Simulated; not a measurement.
# Relaxation around Pt on the Al site in AlAs

Pt on the Al site in AlAs, a crystal with space group F4̄3m: charge state +1, in a supercell of 54 atoms. The atoms were relaxed with r²SCAN.

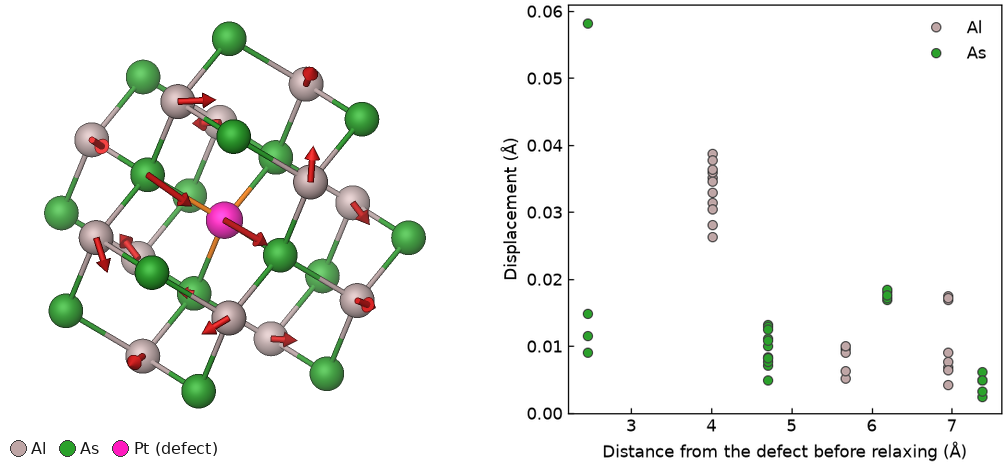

Left: the surroundings of the defect before relaxing, with arrows 26 times as long as the displacements. Right: how far each other atom moves.

The nearest neighbours of the Pt atom are four As. Their distance from it shrinks from 2.46 to 2.45 Å on average. The largest displacement of another atom is 0.06 Å; beyond 6.0 Å, half the shortest distance between a defect and its periodic image, no atom moves by more than 0.02 Å.

The run (relaxation of atoms, r2SCAN, Al26As27Pt, 54 atoms, charge +1, k-mesh 2×2×2, cutoff 500 eV) took 3.2 min on 4 threads of Intel Xeon 6975P-C (Granite Rapids), shared host.
